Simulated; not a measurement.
## NiO (R-3m): converging a phonon calculation

How do the frequencies of NiO (R-3m) move with q mesh, k mesh and cutoff?

Program: an electronic-structure code. Level of theory: DFT PBEsol, scalar-relativistic, plane waves, PAW. Results are calculated unless marked as measured.

## (1) Starting point

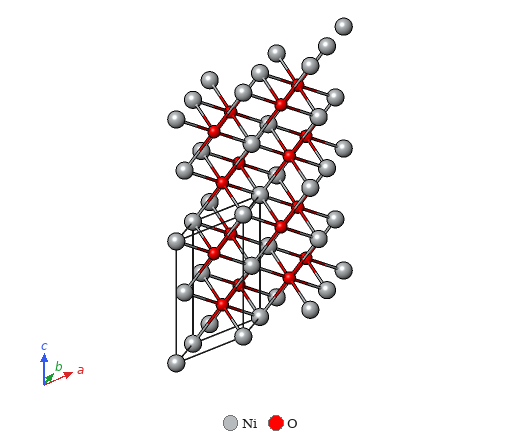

The starting structure, seen slightly off an axis (nickel light grey, oxygen red). 2×2×2 cells are drawn. Bonds to atoms that aren't drawn are left out. Some periodic images of atoms are drawn too.

## (2) Relaxing to small forces for the phonons

Phonons need a cell at rest on their own settings, so the relaxation is repeated with tight tolerances on forces and stress on the k mesh and occupations of the first response run.

Input file input.yaml:

```yaml
crystal:
  lattice:
    - [2.0668527764, 0.0, -2.0668527764]
    - [2.0668527764, -2.0668527764, 0.0]
    - [-2.0390409449, -2.0390409449, -4.1058937214]
  atoms:
    - { symbol: Ni, position: [0.0, 0.5, 0.5], spin: -1.42 }
    - { symbol: Ni, position: [0.0, 0.0, 0.0], spin: 1.42 }
    - { symbol: O, position: [0.5, 0.25, 0.75] }
    - { symbol: O, position: [0.5, 0.75, 0.25] }
kpoints:
  mp_grid: { grid: [12, 12, 12] }
hamiltonian:
  xc: pbesol
scf:
  occupations: { method: gaussian, width: 0.02 }
output:
  forces: true
  stress: true
  eigenvalues: true
  populations: true
magnetization:
  spin_polarized: true
relax:
  adjacent_minimum: "off"
  f_tol: 0.001
  max_steps: 60
  cell: { stress_tol: 0.01 }
```

On the command line:

```bash
$ dft run input.yaml --threads 4 --pin off --max-ram 7168MiB --backend cpu --events-out ev --progress --plain --runs-dir out
```

Numbers of over 12 decimals in the logs are rounded to 6 here.

The log of the run:

```text
Engine: dft, aarch64-unknown-linux-gnu
Pseudopotentials: kind: paw
Pseudopotential: Ni, paw, valence charge 18, recommended cutoff 420 eV (normal), Ni.paw
Pseudopotential: O, paw, valence charge 6, recommended cutoff 420 eV (normal), O.paw
Functional definition: PBEsol
  exchange = pbesol_x
  correlation = pbesol_c
Crystal: 4 atoms, lattice volume = 34.961 Å³
[...]
- { symbol: Ni, position: [5.551115123125783e-17, 0.0, 0.0] }
    - { symbol: O, position: [0.500000, 0.25, 0.75] }
    - { symbol: O, position: [0.500000, 0.75, 0.25] }
--- Löwdin populations: 4 sites ---
  site symbol       q [e]    m [muB]
     0     Ni     16.9929    -1.2580
     1     Ni     16.9929     1.2580
     2      O      6.8922     0.0000
     3      O      6.8922     0.0000
  spilling = 0.004789 (of n_electrons = 48.000000)
[key lines of the parts left out:]
SCF converged after 9 iterations
Magnetization: 0.0000 μB (24.0000 up, 24.0000 down)
Free energy (F): -12729.079773 eV
Fermi energy:    15.076870 eV
P = ⅓ Tr σ = -0.0035 GPa (-0.035 kbar)
```

Run time: 16 s. Hardware: 4 threads of Arm Neoverse V1, shared host; peak memory 0.58 GiB; 59 s of CPU time.

Little changed from the start: no atom moved by 0.005 Å and no cell edge by 0.1 %.

This step gave:

```
absolute magnetization : 2.858 μB
site moments           : -1.289, 1.289, 5.06e-17, -2.88e-17 μB
pressure               : -0.003479 GPa
gap on the k-mesh      : 0.7497 eV
volume per atom        : 8.740 Å³
gap by spin            : 0.7497, 0.7497 eV
direct gap on mesh     : 0.9369 eV
```

The forces vanish by symmetry and the pressure is -0.003 GPa, within the tolerances set. The cell now holds 8.74 Å³/atom.

## (3) Linear response at the zone centre

The zone centre is the only wavevector solved here; it holds the modes that light can see, as far as symmetry allows. The response to a homogeneous field gives the Born charges and the dielectric tensor.

input.yaml, the sections that differ from step 2:

```yaml
crystal:
  lattice:
    - [2.0668727463, 0.0, -2.0668727463]
    - [2.0668727463, -2.0668727463, 0.0]
    - [-2.0389386787, -2.0389386787, -4.1058114251]
  atoms:
    - { symbol: Ni, position: [0.0, 0.5, 0.5], spin: -1.42 }
    - { symbol: Ni, position: [0.0, 0.0, 0.0], spin: 1.42 }
    - { symbol: O, position: [0.5, 0.25, 0.75] }
    - { symbol: O, position: [0.5, 0.75, 0.25] }
output:
  eigenvalues: true
  populations: true
phonons:
  method: dfpt
  dielectric: true
  rigid_motions: translations
# kpoints, hamiltonian, scf, magnetization: as in step 2
# relax: removed
```

The log of the run:

```text
[...]
Crystal: 4 atoms, lattice volume = 34.960 Å³
Basis set: ecut = 420 eV, 675 PW (Γ), exchange–correlation on 72×72×72 points (8 copies of the dense FFT grid, shifted against one another)
Bands: 31, of which v1, the nominal top of the filled ones, is band 24 counted from 1 (23 counted from 0)
Symmetry: 12 space group operations
[...]
k-points: 189 of 1728
[...]
Starting moments: Σ|m| = 2.84 μB on 2 of 4 sites
[...]
SCF 1 converged in 11 iterations: F = -12729.079773 eV  dr2 = 1.55e-10
[...]
a single point of the input's cell can leave the moments in the input for a lower state (scf.lower_state_search): this run first made a single point of its cell. This run's own SCFs start from the density of the state that the single point found, with the moments in the input. The single point stayed on the moments in the input.
k-points: 476 of 1728 (irreducible under 2 space group operations, time reversal used)
[...]
Stability of the state it starts from, as read at its close in the collinear treatment: not read negative (Ritz values of 1 − χ₀K, real part plus size of imaginary part, from 0.68 to 0.90, by its mixing steps under the symmetry group of the SCF that read it); its run was given moments
[...]
SCF iter   4: F=-12729.079773 eV  HF=-12729.079773 eV  |F-HF|=3.64e-11  |Δ(HF+E_count)|=  5.46e-12  Δρ=2.01e-7 (↑2.01e-7 ↓2.01e-7)  dr2=4.30e-11  dr2_m=4.02e-13  M=0.000 μB ∫|m|=2.860 μB  ethr=1.00e-12  ⟨swp⟩=4.1  Hψ=65920  notcnv=0
SCF 2 converged in 4 iterations: F = -12729.079773 eV  dr2 = 4.30e-11
NSCF: frozen V_eff on 5 k-points
DFPT response loops at Γ: preconditioner auto → Resta (q_TF=auto, 2.876 Å⁻¹)  ε∞=8.9 (no band partly filled); β = 1.00, the filter's whole step (`scf.mixing.beta` (0.30) is not read by the response loops at its default; to damp them type it under 1.00, their step now; it binds the ground state too); Broyden in place of MSR1
── the response to a field inside a basis, on 12×12×12 k-points: an SCF that follows is theirs, and a resumed run solves both again ──
Bands: 25, of which v1, the nominal top of the filled ones, is band 24 counted from 1 (23 counted from 0)
k-points: 474 of 1728 (irreducible under 4 space group operations)
[...]
Eigensolver: Dense (948 Hₖ)
SCF iter   1: F=—  HF=-12729.073903 eV  |F-HF|=—  |Δ(HF+E_count)|=         —  Δρ=3.43e-4 (↑3.43e-4 ↓3.43e-4)  dr2=3.35e-5  dr2_m=1.21e-6  M=0.000 μB ∫|m|=2.861 μB  β_m=0.30  ethr=1.00e-1
[...]
SCF iter   6: F=-12729.073885 eV  HF=-12729.073885 eV  |F-HF|=5.24e-9  |Δ(HF+E_count)|=  7.86e-10  Δρ=5.12e-6 (↑5.12e-6 ↓5.12e-6)  dr2=7.12e-9  dr2_m=5.35e-9  M=0.000 μB ∫|m|=2.860 μB  ethr=1.48e-10
SCF 1 converged in 6 iterations: F = -12729.073885 eV  dr2 = 7.12e-9
[...]
SCF converged after 4 iterations
Magnetization: 0.0000 μB (24.0000 up, 24.0000 down)
Absolute magnetization: 2.8599 μB (∫|ρ↑−ρ↓|, with the PAW one-centre terms)
[...]
Per-site moments (μB) at R_I (Å): [(-1.289033, 0.849714), (1.289033, 0.849714), (9.195884997002479e-17, 0.849714), (-7.019694096660334e-17, 0.849714)]
Free energy (F): -12729.079773 eV
[...]
Internal energy: -12729.079773 eV  (E = F + TS)
E sigma→0 (E₀):  -12729.079773 eV
Fermi energy:    15.076870 eV
[...]
--- Band table (eV; the first three rows and the last of 952) ---
  k-point 0 ↑: bands = [... 20 lower, 13.0676, 14.0754, 14.0754, 14.4114, 16.7163, 16.7163, 16.9316, 20.6430, ... 3 higher]
  k-point 1 ↑: bands = [... 20 lower, 13.2199, 14.0665, 14.0665, 14.3862, 16.6844, 16.6844, 17.0690, 20.6509, ... 3 higher]
  k-point 2 ↑: bands = [... 20 lower, 13.5300, 14.0462, 14.0462, 14.3161, 16.5926, 16.5926, 17.4392, 20.6527, ... 3 higher]
  k-point 475 ↓: bands = [... 20 lower, 13.9112, 14.2915, 14.4555, 14.5856, 16.7516, 16.8051, 20.7380, 21.6093, ... 3 higher]
--- Phonons (Γ-DFPT): 3 representative perturbations + reference, on 476 of 1728 k-points (Σ response iterations 10) ---
  k mesh reduced under 2 symmetry operations, with k and −k counted as one. Each operation leaves every solved perturbation unchanged. A smaller set is not considered because the run solves the response to a homogeneous field
  ASR residual: 2.968e-4 → 0.000e0 eV/Å²; symmetrization residual: 1.771e-6 eV/Å²
  ASR residual per site (eV/Å²): 9.74e-5 1.00e-4 2.97e-4 2.97e-4
  Γ frequencies (cm⁻¹): 0.00 0.00 0.00 191.05 191.05 273.30 273.30 277.19 322.49 373.00 373.00 431.77
  ε∞ (high-frequency dielectric tensor):
       22.362876     0.217037     0.217037
        0.217037    22.362876     0.217037
        0.217037     0.217037    22.362876
  ε⁰ (static dielectric tensor: ions relaxed, cell fixed):
       32.239162     2.448715     2.448715
        2.448715    32.239162     2.448715
        2.448715     2.448715    32.239162
  ε⁰ − ε∞ (ionic part):
        9.876286     2.231678     2.231678
        2.231678     9.876286     2.231678
        2.231678     2.231678     9.876286
  softest optical mode at Γ: 191.05 cm⁻¹; the repairs (sum rule, projections) moved no ω² at Γ by more than (2.33 cm⁻¹)²
  Born effective charges Z* (e; rows j = field, columns β = displacement):
    site 0:
         2.31324    0.13377    0.13377
         0.13377    2.31324    0.13377
         0.13377    0.13377    2.31324
    site 1:
         2.31324    0.13377    0.13377
         0.13377    2.31324    0.13377
         0.13377    0.13377    2.31324
    site 2:
        -2.31324   -0.13377   -0.13377
        -0.13377   -2.31324   -0.13377
        -0.13377   -0.13377   -2.31324
    site 3:
        -2.31324   -0.13377   -0.13377
        -0.13377   -2.31324   -0.13377
        -0.13377   -0.13377   -2.31324
  Z* charge neutrality: 2.868e-3 e pre-enforcement
  solved inside a basis spanned on kpoints, on 12×12×12 k-points, its susceptibility summed on 16×16×12: ε∞ is read to err by 6.9e-2, Z* by 2.0e-2 e (field_mesh: kpoints solves on kpoints); Z* is corrected for what the basis lacks
  optical modes at Γ without the LO–TO term, one row a degenerate level:
      ω (cm⁻¹)  modes    IR ((D/Å)²/amu)
        191.05      2             0.0000
        273.30      2             0.0000
        277.19      1             0.0000
        322.49      1            24.4449
        373.00      2            34.8673
        431.77      1             0.0000
  optical modes at Γ + LO–TO along q̂ = [1.0000, 0.0000, 0.0000]:
      ω (cm⁻¹)  modes    IR ((D/Å)²/amu)
        191.05      2             0.0000
        273.30      2             0.0000
        277.19      1             0.0000
        337.43      1            23.1942
        373.00      1            17.4336
        428.02      1            18.6843
        431.77      1             0.0000
  optical modes at Γ + LO–TO along q̂ = [0.0000, 1.0000, 0.0000]:
      ω (cm⁻¹)  modes    IR ((D/Å)²/amu)
        191.05      2             0.0000
        273.30      2             0.0000
        277.19      1             0.0000
        337.43      1            23.1942
        373.00      1            17.4336
        428.02      1            18.6843
        431.77      1             0.0000
  optical modes at Γ + LO–TO along q̂ = [0.0000, 0.0000, 1.0000]:
      ω (cm⁻¹)  modes    IR ((D/Å)²/amu)
        191.05      2             0.0000
        273.30      2             0.0000
        277.19      1             0.0000
        337.43      1            23.1942
        373.00      1            17.4336
        428.02      1            18.6843
        431.77      1             0.0000
--- Löwdin populations: 4 sites ---
  site symbol       q [e]    m [muB]
     0     Ni     16.9929    -1.2580
     1     Ni     16.9929     1.2580
     2      O      6.8922     0.0000
     3      O      6.8922     0.0000
  spilling = 0.004789 (of n_electrons = 48.000000)
```

Run time: 7.3 min. Hardware: 4 threads; peak memory 4.7 GiB.

This step gave:

```yaml
absolute_magnetization: 2.860 μB
site_moments: -1.289, 1.289, 9.20e-17, -7.02e-17 μB
sum_rule_residual_before_enforcement: 2.97e-4 eV/Å²
miss_of_the_charge_sum_rule: 0.002868 e
estimated_error_of_the_dielectric_tensor: 0.06946
estimated_error_of_the_born_charges: 0.02008 e
highest_optical_mode_at_the_zone_centre_no_lo_to_term: 431.8 cm⁻¹
lowest_optical_zone_centre_mode: 191.1 cm⁻¹
mean_high_frequency_dielectric_constant: 22.36
largest_born_charge_third_of_the_trace: 2.313 e
mean_static_dielectric_constant: 32.24
top_of_the_zone_centre_spectrum_with_the_field: 431.8 cm⁻¹
```

Without the LO-TO term. Patterns of degenerate modes are one choice out of their space. The modes at Γ (shares of kinetic energy by element, %):

```csv
mode,frequency (cm⁻¹),Ni %,O %
1,0.0,79,21
2,0.0,79,21
3,0.0,79,21
4,191.1,100,0
5,191.1,100,0
6,273.3,0,100
7,273.3,0,100
8,277.2,100,0
9,322.5,21,79
10,373.0,21,79
11,373.0,21,79
12,431.8,0,100
```

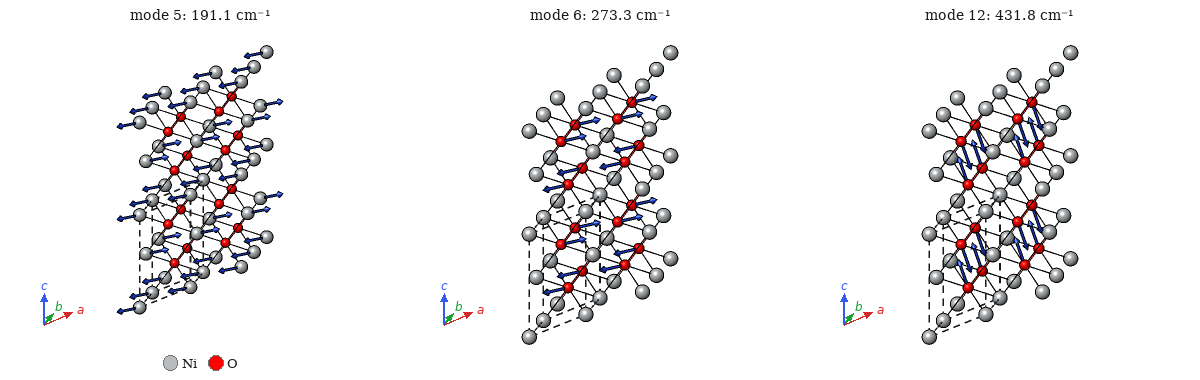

Displacement patterns of modes 5, 6 and 12 at Γ; arrows are exaggerated. Bonds to atoms that aren't drawn are left out. 2×2×2 cells are drawn. Some periodic images of atoms are drawn too.

Before it was imposed, the acoustic sum rule was missed by 3.0e-4 eV/Å² and the charge sum rule by 0.0029 e. Small misses are needed for a sound result but don't prove that mesh and cutoff are converged. The lowest optical mode is real, 191 cm⁻¹.

[end of part 1 of 2]

[Logs are printed without paths, hosts, clocks, repeated set-up lines and the standing remarks that a program may print on its own settings, such as how far it seeks lower states.]

[Hosts, paths, dates, database ids (printed as entryN), source tags and the programs' standing remarks are cut or masked in the printed files.]
